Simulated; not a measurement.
# TaRu: energy over two strains

How does the energy of TaRu (Pm-3m, No. 221; 2 atoms in the cell) change over two coordinates at once? A grid of runs gives the map.

Program: an electronic-structure code. Level of theory: DFT PBEsol, scalar-relativistic, plane waves, PAW. These are calculated values, not measurements.

1 further run of the same task is left out (set aside as unsound or not needed).

**1. The system as given**

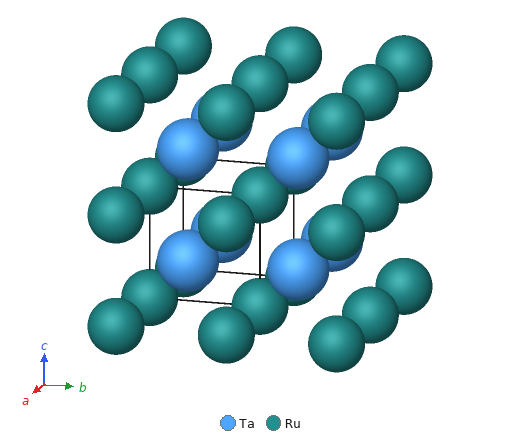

Start, viewed slightly off an axis; tantalum blue, ruthenium teal. 2×2×2 cells are drawn. Atoms on the faces are drawn again on the opposite ones.

Coordinates:

```
Ta Ru
1.0
     3.18700    0.00000    0.00000
     0.00000    3.18700    0.00000
     0.00000    0.00000    3.18700
Ta Ru
1 1
Direct
  0.50000 0.50000 0.50000
  0.00000 0.00000 0.00000
```

Source of the structure: the Crystallography Open Database.

**2. Probe: one point at the start**

Input file input.yaml:

```yaml
crystal:
  lattice:
    - [3.187, 0.0, 0.0]
    - [0.0, 3.187, 0.0]
    - [0.0, 0.0, 3.187]
  atoms:
    - { symbol: Ta, position: [0.5, 0.5, 0.5] }
    - { symbol: Ru, position: [0.0, 0.0, 0.0] }
basis:
  ecutwfc: 420
kpoints:
  mp_grid: { grid: [6, 6, 6] }
hamiltonian:
  xc: pbesol
  pseudopotentials: { kind: paw }
scf:
  occupations: { method: gaussian, width: 0.1 }
output:
  forces: true
  stress: true
  eigenvalues: true
```

The run is started by

```sh
$ dft run input.yaml --threads 1 --pin off --max-ram 2048MiB --backend cpu --events-out ev --progress --plain --runs-dir out
```

The program printed (excerpt; [...] marks lines left out):

```text
[...]
SCF converged after 6 iterations
Free energy (F): -15623.478468 eV
[...]
E sigma→0 (E₀):  -15623.469255 eV
Entropy (-TS):   -0.018425 eV (-9.213 meV/atom)
Fermi energy:    20.874823 eV
[...]
--- Forces (eV/Å), atoms counted from 1 ---
  atom   1  Ta     0.00000000     0.00000000     0.00000000
  atom   2  Ru    -0.00000000    -0.00000000    -0.00000000
[...]
--- Stress (GPa, compression-positive) ---
      -11.059926       0.000000       0.000000
        0.000000     -11.059926       0.000000
        0.000000       0.000000     -11.059926
  P = ⅓ Tr σ = -11.0599 GPa (-110.599 kbar)
--- Band table (eV; the first three rows and the last of 20) ---
  k-point 0: bands = ["-52.1599", "-47.6800", "-22.1576", "-22.1576", "-22.1576", "-14.0240", "-14.0240", "-14.0240", "12.1241", "15.1099", "15.1099", "18.5908", "18.5908", "18.5908", "21.9109", "21.9109", "24.9284", "24.9284", "24.9284"]
[...]
```

It took 2 s on 1 thread of Arm Neoverse N1, shared host; peak memory 0.28 GiB.

The probe gives pressure -11.1 GPa, largest force 0.00 eV/Å, gap on this mesh none (metal). Stress or forces are large, so a loose relaxation on a coarse mesh comes first.

**3. Coarse relaxation**

Changes to input.yaml since step 2:

```diff
@@ -21 +21,6 @@
   eigenvalues: true
+relax:
+  adjacent_minimum: "off"
+  f_tol: 0.05
+  max_steps: 80
+  cell: { stress_tol: 0.5 }
```

The run is started by

```sh
$ dft run input.yaml --threads 1 --pin off --max-ram 2048MiB --backend cpu --events-out ev --progress --plain --runs-dir out
```

The program printed:

```text
Warning: RAYON_NUM_THREADS=1 ignored (pool sized by the plan → 1); use --threads N
Engine: dft, aarch64-unknown-linux-gnu
Pseudopotentials: kind: paw
Pseudopotential: Ta, paw, valence charge 13, recommended cutoff 420 eV (normal), Ta.paw
Pseudopotential: Ru, paw, valence charge 16, recommended cutoff 420 eV (normal), Ru.paw
Functional definition: PBEsol
  exchange = pbesol_x
  correlation = pbesol_c
Crystal: 2 atoms, lattice volume = 32.370 Å³
Basis set: ecut = 420 eV, 619 PW (Γ), exchange–correlation on 48×48×48 points (8 copies of the dense FFT grid, shifted against one another)
Bands: 19, of which v1, the nominal top of the filled ones, is band 15 counted from 1 (14 counted from 0)
Symmetry: 48 space group operations
Space group: Pm-3m (ITA 221), of the structure as read, at distance tolerance 3.2e-5 Å
k-points: 20 of 216
Non-local potential: Ta, projectors of the file, l = 0: 3, l = 1: 2, l = 2: 2, l = 3: 1
Non-local potential: Ru, projectors of the file, l = 0: 3, l = 1: 2, l = 2: 2, l = 3: 1
PAW form: soft (Blöchl's): semilocal exchange-correlation on the pseudo side does not see the compensation charge
PAW frozen core: Ta, regenerated for the run's functional, and the local potential with it (the file was generated under x = pbe(κ = 0.804, μ = 0.2195149727645171), c = pbe(β = 0.06672455060314922))
PAW frozen core: Ru, regenerated for the run's functional, and the local potential with it (the file was generated under x = pbe(κ = 0.804, μ = 0.2195149727645171), c = pbe(β = 0.06672455060314922))
PAW one-centre angular grid: Ta, 590 points (default); XC on 64 Gauss nodes
PAW one-centre angular grid: Ru, 590 points (default); XC on 64 Gauss nodes
Initial density: superposition of atomic densities (neutral atoms: chi_scale 0, normalization atom), corrected by the library's trained network
Initial wavefunctions: pseudopotential atomic-orbital guess
Functional: x = pbesol(κ = 0.804, μ = 0.12345679012345678), c = pbesol(β = 0.046)
SCF iter   1: F=—  HF=-15623.486692 eV  |F-HF|=—  |Δ(HF+E_count)|=         —  Δρ=1.36e-2  dr2=8.96e-2  ethr=1.77e-3  ⟨swp⟩=5.2  Hψ=1602  notcnv=0
preconditioner: auto → none  [metal: Δε(μ)=0.034 eV  Ē_g=5.420 eV  σ=0.100 eV  W_gap=0.19  n_scr=6 (ndim 8)  ℏωp=23.5 eV  f_vac=0.000  D(μ)=3.06/eV (n_scr^D=32)  sad-step TF]
SCF iter   2: F=—  HF=-15623.482166 eV  |F-HF|=—  |Δ(HF+E_count)|=   4.53e-3  Δρ=8.40e-3  dr2=4.00e-2  ethr=3.09e-4  ⟨swp⟩=1.0  Hψ=540  notcnv=0
SCF iter   3: F=—  HF=-15623.478633 eV  |F-HF|=—  |Δ(HF+E_count)|=   3.53e-3  Δρ=1.75e-3  dr2=1.11e-3  ethr=1.38e-4  ⟨swp⟩=1.1  Hψ=380  notcnv=0
SCF iter   4: F=—  HF=-15623.478479 eV  |F-HF|=—  |Δ(HF+E_count)|=   1.54e-4  Δρ=3.87e-4  dr2=1.81e-5  ethr=3.84e-6  ⟨swp⟩=2.2  Hψ=628  notcnv=0
SCF iter   5: F=—  HF=-15623.478468 eV  |F-HF|=—  |Δ(HF+E_count)|=   1.04e-5  Δρ=2.41e-5  dr2=1.02e-7  ethr=6.25e-8  ⟨swp⟩=2.6  Hψ=696  notcnv=0
SCF iter   6: F=-15623.478468 eV  HF=-15623.478468 eV  |F-HF|=3.93e-9  |Δ(HF+E_count)|=   2.36e-8  Δρ=3.96e-6  dr2=5.16e-9  ethr=3.45e-10  ⟨swp⟩=5.2  Hψ=1595  notcnv=0
SCF 1 converged in 6 iterations: F = -15623.478468 eV  dr2 = 5.16e-9
relax step   1: F+E_penalty+E_count = -15623.47846813 eV  Δ(F+E_penalty+E_count) = +0.000e0 eV  max|allowed force component| = 1.177e-29 eV/Å  Δτ_max = 0.0000 Å  P = -11.060 GPa  Ω = 32.370 Å³  (6 SCF iters, dr2 threshold 1.00e-7 eV, accepted)
Crystal: 2 atoms, lattice volume = 27.863 Å³
Basis set: ecut = 420 eV, 515 PW (Γ), exchange–correlation on 48×48×48 points (8 copies of the dense FFT grid, shifted against one another)
Initial density: handed on by an earlier stage of this run
Initial wavefunctions: those handed on with the density
SCF iter   1: F=—  HF=-15623.331812 eV  |F-HF|=—  |Δ(HF+E_count)|=         —  Δρ=4.65e-2  dr2=1.05e0  ethr=3.10e-3  ⟨swp⟩=5.4  Hψ=1625  notcnv=0
preconditioner: auto → none  [metal: Δε(μ)=0.028 eV  Ē_g=6.355 eV  σ=0.100 eV  W_gap=0.16  n_scr=6 (ndim 8)  ℏωp=25.4 eV  f_vac=0.000  D(μ)=2.99/eV (n_scr^D=32)]
SCF iter   2: F=—  HF=-15623.240651 eV  |F-HF|=—  |Δ(HF+E_count)|=   9.12e-2  Δρ=2.12e-2  dr2=2.37e-1  ethr=3.10e-3  ⟨swp⟩=1.3  Hψ=546  notcnv=0  defer=1
SCF iter   3: F=—  HF=-15623.210020 eV  |F-HF|=—  |Δ(HF+E_count)|=   3.06e-2  Δρ=4.30e-3  dr2=7.67e-3  ethr=8.18e-4  ⟨swp⟩=2.0  Hψ=462  notcnv=0  defer=4
SCF iter   4: F=—  HF=-15623.208968 eV  |F-HF|=—  |Δ(HF+E_count)|=   1.05e-3  Δρ=7.55e-4  dr2=8.24e-5  ethr=2.65e-5  ⟨swp⟩=1.6  Hψ=414  notcnv=0  defer=4
SCF iter   5: F=—  HF=-15623.208962 eV  |F-HF|=—  |Δ(HF+E_count)|=   6.52e-6  Δρ=1.54e-4  dr2=9.87e-6  ethr=2.84e-7  ⟨swp⟩=2.0  Hψ=672  notcnv=0  defer=4
SCF iter   6: F=-15623.208960 eV  HF=-15623.208960 eV  |F-HF|=6.99e-8  |Δ(HF+E_count)|=   1.95e-6  Δρ=2.10e-5  dr2=8.70e-8  ethr=6.90e-10  ⟨swp⟩=4.8  Hψ=1710  notcnv=0
SCF 2 converged in 6 iterations: F = -15623.208960 eV  dr2 = 8.70e-8
relax step   2: F+E_penalty+E_count = -15623.20895952 eV  Δ(F+E_penalty+E_count) = +2.695e-1 eV  max|allowed force component| = 3.188e-30 eV/Å  Δτ_max = 0.0000 Å  P = +36.522 GPa  Ω = 27.863 Å³  energy of the carried Pulay correction = +1.567e-3 eV  (6 SCF iters, dr2 threshold 2.00e-7 eV, rejected (line search))
Crystal: 2 atoms, lattice volume = 31.198 Å³
SCF iter   1: F=—  HF=-15623.633266 eV  |F-HF|=—  |Δ(HF+E_count)|=         —  Δρ=4.16e-2  dr2=9.96e-1  ethr=3.10e-3  ⟨swp⟩=4.2  Hψ=1555  notcnv=0
preconditioner: auto → none  [metal: Δε(μ)=0.010 eV  Ē_g=5.794 eV  σ=0.100 eV  W_gap=0.06  n_scr=6 (ndim 8)  ℏωp=24.0 eV  f_vac=0.000  D(μ)=3.38/eV (n_scr^D=32)]
SCF iter   2: F=—  HF=-15623.541229 eV  |F-HF|=—  |Δ(HF+E_count)|=   9.20e-2  Δρ=1.34e-2  dr2=1.12e-1  ethr=3.10e-3  ⟨swp⟩=1.4  Hψ=549  notcnv=0  defer=2
SCF iter   3: F=—  HF=-15623.528110 eV  |F-HF|=—  |Δ(HF+E_count)|=   1.31e-2  Δρ=2.56e-3  dr2=1.55e-3  ethr=3.87e-4  ⟨swp⟩=1.4  Hψ=390  notcnv=0  defer=6
SCF iter   4: F=—  HF=-15623.527902 eV  |F-HF|=—  |Δ(HF+E_count)|=   2.08e-4  Δρ=7.53e-4  dr2=5.50e-5  ethr=5.35e-6  ⟨swp⟩=2.1  Hψ=593  notcnv=0  defer=6
SCF iter   5: F=—  HF=-15623.527890 eV  |F-HF|=—  |Δ(HF+E_count)|=   1.26e-5  Δρ=5.48e-5  dr2=9.59e-7  ethr=1.90e-7  ⟨swp⟩=1.6  Hψ=431  notcnv=0  defer=6
SCF iter   6: F=—  HF=-15623.527894 eV  |F-HF|=—  |Δ(HF+E_count)|=   4.08e-6  Δρ=1.30e-5  dr2=5.55e-8  ethr=3.31e-9  ⟨swp⟩=2.0  Hψ=656  notcnv=0  defer=6
SCF iter   7: F=-15623.527894 eV  HF=-15623.527894 eV  |F-HF|=1.40e-9  |Δ(HF+E_count)|=   3.30e-9  Δρ=2.26e-6  dr2=1.64e-9  ethr=6.90e-12  ⟨swp⟩=4.9  Hψ=1570  notcnv=0
SCF 3 converged in 7 iterations: F = -15623.527894 eV  dr2 = 1.64e-9
relax step   3: F+E_penalty+E_count = -15623.52789375 eV  Δ(F+E_penalty+E_count) = -4.943e-2 eV  max|allowed force component| = 2.038e-30 eV/Å  Δτ_max = 0.0000 Å  P = -2.031 GPa  Ω = 31.198 Å³  energy of the carried Pulay correction = +3.863e-4 eV  (7 SCF iters, accepted)
Crystal: 2 atoms, lattice volume = 30.945 Å³
iter 1 solved again at ethr=1.93e-5 eV; its pass at ethr=3.10e-3 eV (dr2=5.61e-3 eV) is discarded
SCF iter   1: F=—  HF=-15623.529995 eV  |F-HF|=—  |Δ(HF+E_count)|=         —  Δρ=3.15e-3  dr2=5.56e-3  ethr=1.93e-5  ⟨swp⟩=1.6  Hψ=1672  notcnv=0
preconditioner: auto → none  [metal: Δε(μ)=0.024 eV  Ē_g=5.717 eV  σ=0.100 eV  W_gap=0.13  n_scr=6 (ndim 8)  ℏωp=24.1 eV  f_vac=0.000  D(μ)=3.12/eV (n_scr^D=32)]
SCF iter   2: F=—  HF=-15623.529560 eV  |F-HF|=—  |Δ(HF+E_count)|=   4.35e-4  Δρ=1.16e-3  dr2=8.41e-4  ethr=1.92e-5  ⟨swp⟩=1.0  Hψ=380  notcnv=0
SCF iter   3: F=—  HF=-15623.529470 eV  |F-HF|=—  |Δ(HF+E_count)|=   9.03e-5  Δρ=2.70e-4  dr2=3.15e-5  ethr=2.90e-6  ⟨swp⟩=1.1  Hψ=381  notcnv=0
SCF iter   4: F=—  HF=-15623.529460 eV  |F-HF|=—  |Δ(HF+E_count)|=   1.01e-5  Δρ=6.11e-5  dr2=3.72e-7  ethr=1.09e-7  ⟨swp⟩=1.8  Hψ=418  notcnv=0
iter 5 did not close the SCF: its close was put off for the readings that it lacked (scf_convergence_deferred on its scf_iter line)
SCF iter   5: F=-15623.529460 eV  HF=-15623.529460 eV  |F-HF|=8.62e-9  |Δ(HF+E_count)|=  4.11e-10  Δρ=5.85e-6  dr2=1.01e-8  ethr=1.28e-9  ⟨swp⟩=2.1  Hψ=620  notcnv=0
SCF iter   6: F=-15623.529460 eV  HF=-15623.529460 eV  |F-HF|=7.28e-12  |Δ(HF+E_count)|=   2.88e-9  Δρ=9.04e-7  dr2=4.78e-11  ethr=3.48e-11  ⟨swp⟩=1.8  Hψ=1229  notcnv=0
SCF 4 converged in 6 iterations: F = -15623.529460 eV  dr2 = 4.78e-11
relax step   4: F+E_penalty+E_count = -15623.52946010 eV  Δ(F+E_penalty+E_count) = -1.566e-3 eV  max|allowed force component| = 3.221e-30 eV/Å  Δτ_max = 0.0000 Å  P = +0.165 GPa  Ω = 30.945 Å³  energy of the carried Pulay correction = +4.713e-4 eV  (6 SCF iters, dr2 threshold 2.00e-7 eV, accepted)
Initial wavefunctions: pseudopotential atomic-orbital guess (no wavefunctions were taken with the density)
iter 1 solved again at ethr=2.86e-8 eV; its pass at ethr=3.10e-3 eV (dr2=8.29e-6 eV) is discarded
SCF iter   1: F=—  HF=-15623.529031 eV  |F-HF|=—  |Δ(HF+E_count)|=         —  Δρ=8.26e-5  dr2=3.09e-7  ethr=2.86e-8  ⟨swp⟩=3.1  Hψ=2746  notcnv=0
preconditioner: auto → none  [metal: Δε(μ)=0.080 eV  Ē_g=5.719 eV  σ=0.100 eV  W_gap=0.38  n_scr=6 (ndim 8)  ℏωp=24.1 eV  f_vac=0.000  D(μ)=3.28/eV (n_scr^D=32)]
SCF iter   2: F=—  HF=-15623.529024 eV  |F-HF|=—  |Δ(HF+E_count)|=   6.87e-6  Δρ=3.91e-5  dr2=5.71e-8  ethr=1.06e-9  ⟨swp⟩=2.3  Hψ=665  notcnv=0
SCF iter   3: F=—  HF=-15623.529024 eV  |F-HF|=—  |Δ(HF+E_count)|=   2.92e-8  Δρ=5.22e-6  dr2=2.56e-9  ethr=1.97e-10  ⟨swp⟩=2.3  Hψ=622  notcnv=0
iter 4 did not close the SCF: its close was put off for the readings that it lacked (scf_convergence_deferred on its scf_iter line)
SCF iter   4: F=-15623.529024 eV  HF=-15623.529024 eV  |F-HF|=2.91e-11  |Δ(HF+E_count)|=  6.98e-10  Δρ=9.08e-7  dr2=6.27e-11  ethr=8.83e-12  ⟨swp⟩=2.9  Hψ=691  notcnv=0
iter 5 did not close the SCF: its close was put off for the readings that it lacked (scf_convergence_deferred on its scf_iter line)
SCF iter   5: F=-15623.529024 eV  HF=-15623.529024 eV  |F-HF|=7.28e-12  |Δ(HF+E_count)|=  4.00e-11  Δρ=6.40e-8  dr2=1.01e-12  ethr=1.00e-12  ⟨swp⟩=1.0  Hψ=380  notcnv=0
SCF iter   6: F=-15623.529024 eV  HF=-15623.529024 eV  |F-HF|=0.00e0  |Δ(HF+E_count)|=    0.00e0  Δρ=1.25e-8  dr2=1.25e-14  ethr=1.00e-12  ⟨swp⟩=2.0  Hψ=954  notcnv=0
SCF 5 converged in 6 iterations: F = -15623.529024 eV  dr2 = 1.25e-14
relax step   5: F+E_penalty+E_count = -15623.52902441 eV  Δ(F+E_penalty+E_count) = +4.357e-4 eV  max|allowed force component| = 3.681e-30 eV/Å  Δτ_max = 0.0000 Å  P = +0.161 GPa  Ω = 30.945 Å³  stress off target by 1.61e-1 GPa  SCF on the basis re-selected at this cell (its energy is not comparable with the rows above)  (6 SCF iters)
basis re-selected at this cell: Δ(F+E_penalty+E_count) = +4.357e-4 eV, ΔP = -0.004 GPa vs the last step (what re-selecting the basis moved, of the pressure what is left beyond the Pulay correction that the steps carried, after the strain that the cell walked since its last selection, with what the two solves' SCF thresholds leave and, on support functions, any second-order correction that the steps lacked; it is no measure of the basis error at this ecutwfc). This SCF's stress stands 1.61e-1 GPa from its target on what of the cell is left free (relax.cell.stress_tol is 5.00e-1 GPa) and its largest allowed force component is 3.68e-30 eV/Å (relax.f_tol is 5.00e-2 eV/Å): within both
SCF converged after 6 iterations
Free energy (F): -15623.529024 eV
Harris-Foulkes:  -15623.529024 eV  (|F-HF|=0.00e0)
Internal energy: -15623.512636 eV  (E = F + TS)
E sigma→0 (E₀):  -15623.520830 eV
Entropy (-TS):   -0.016388 eV (-8.194 meV/atom)
Fermi energy:    22.009551 eV
--- Per-component energies (eV) ---
  E_band       = -161.028795
  E_kinetic    = 881.894433
  E_local      = -1892.913539  (includes V_loc(G=0)·N_el)
  E_nonlocal   = 362.295485
  E_hartree    = 634.543408
  E_xc         = -407.164110
  E_vxc        = -443.399583  (∫ρ·V_xc dr)
  E_paw        = -11672.237767  (= ΣΔE_a)
  E_vpaw       = -337.992346  (= ΣTr[D̂ρ^β])
  E_aug_tail   = -0.000063  (compensation charges beyond the density's cutoff)
  E_ewald      = -3530.397425
  E_core_change = 0.466942  (= ΣΔE_core)
  E_smearing   = -0.016388  (= −TS)
  E_closure    = -0.000000  (closes the sum)
  Σ components = -15623.529024   (vs F -15623.529024, Δ=0.00e0)
--- Forces (eV/Å), atoms counted from 1 ---
  atom   1  Ta     0.00000000    -0.00000000     0.00000000
  atom   2  Ru     0.00000000     0.00000000     0.00000000
  max |Σ_I F_I| component: 5.26e-30 eV/Å
--- Stress (GPa, compression-positive) ---
        0.161201       0.000000      -0.000000
        0.000000       0.161201      -0.000000
       -0.000000      -0.000000       0.161201
  P = ⅓ Tr σ = 0.1612 GPa (1.612 kbar)
--- Band table (eV; the first three rows and the last of 20) ---
  k-point 0: bands = ["-51.1213", "-46.4461", "-21.1271", "-21.1271", "-21.1271", "-12.8018", "-12.8018", "-12.8018", "13.0087", "15.8623", "15.8623", "19.5738", "19.5738", "19.5738", "23.0852", "23.0852", "26.3123", "26.3123", "26.3123"]
  k-point 1: bands = ["-51.1185", "-46.4436", "-21.1540", "-21.1217", "-21.1217", "-12.8993", "-12.8024", "-12.8024", "13.6349", "16.1789", "16.3346", "19.5284", "19.5284", "19.7798", "22.3657", "23.3277", "24.6973", "24.6973", "25.8787"]
  k-point 2: bands = ["-51.1129", "-46.4385", "-21.2072", "-21.1109", "-21.1109", "-13.0898", "-12.8038", "-12.8038", "15.2369", "17.0715", "17.2310", "19.5217", "19.5217", "20.2804", "20.7590", "22.7932", "22.7932", "23.4419", "24.9533"]
  k-point 19: bands = ["-51.0935", "-46.4047", "-21.2156", "-21.2156", "-21.2156", "-13.1138", "-13.1138", "-13.1138", "18.1771", "18.1771", "18.1771", "18.9749", "18.9749", "18.9749", "21.7596", "21.7596", "26.5271", "26.5271", "29.2683"]
--- Relaxed structure (4 steps of the walk, 3 accepted, 1 SCFs on fresh bases) ---
  F+E_penalty+E_count = -15623.52902441 eV   max|allowed force component| = 3.681e-30 eV/Å   (the final SCF, on the basis selected at the relaxed cell)
  cell:  # Å, volume = 30.9455 Å³
    - [3.1395377585756234, 6.419766481290786e-35, 1.2839532962581572e-34]
    - [6.419766481290786e-35, 3.1395377585756234, 0.0]
    - [-3.8518598887744713e-34, 0.0, 3.1395377585756234]
  atoms:
    - { symbol: Ta, position: [0.5, 0.5, 0.5] }
    - { symbol: Ru, position: [-9.589637131576476e-48, -7.15644562057946e-49, 1.7891114051448647e-50] }
```

Run time: 8.8 s. Hardware: 1 thread of Arm Neoverse N1, shared host; peak memory 0.29 GiB.

Step by step:

| step | energy from step 1 (eV/cell) | largest force component (eV/Å) | pressure (GPa) | volume (Å³) |
| --- | --- | --- | --- | --- |
| 1 | 0.0000 | 0.0000 | -11.06 | 32.37 |
| 2 | 0.2695 | 0.0000 | 36.52 | 27.86 |
| 3 | -0.0494 | 0.0000 | -2.03 | 31.20 |
| 4 | -0.0510 | 0.0000 | 0.16 | 30.95 |
| 5 | -0.0506 | 0.0000 | 0.16 | 30.95 |

Step 1 is the start. Step 5 repeats the geometry before it on a plane-wave basis chosen anew for that cell, so its energy need not be comparable with the rows above. Step 2 was tried and not accepted.

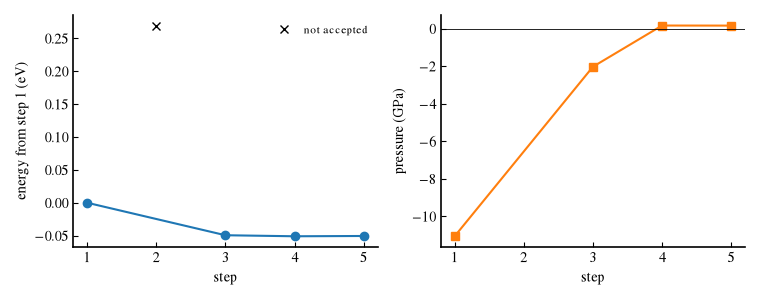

Energy and pressure along the relaxation.

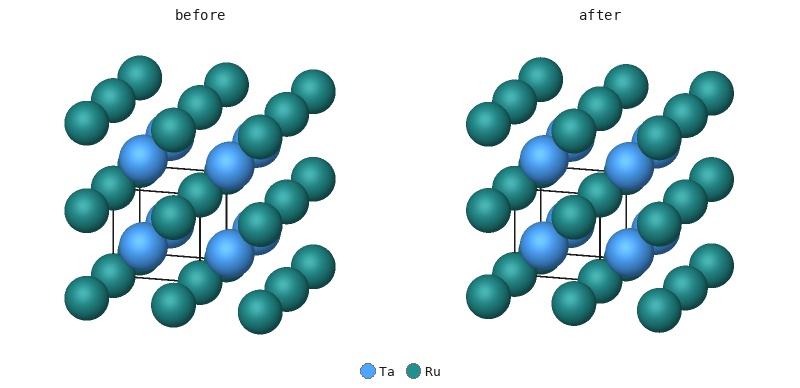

Before and after, at one scale. The change is too small to see at this scale.

|  | before | after | change |
| --- | --- | --- | --- |
| a (Å) | 3.187 | 3.140 | -1.5 % |
| b (Å) | 3.187 | 3.140 | -1.5 % |
| c (Å) | 3.187 | 3.140 | -1.5 % |
| volume (Å³/atom) | 16.19 | 15.47 | -4.4 % |
| shortest distance (Å) | 2.760 | 2.719 | -1.5 % |
| space group (0.01 Å) | Pm-3m | Pm-3m | same |

The run keeps the 48 symmetry operations of the start, so it could not have lowered the symmetry.

(Continued in part 2 of 3.)
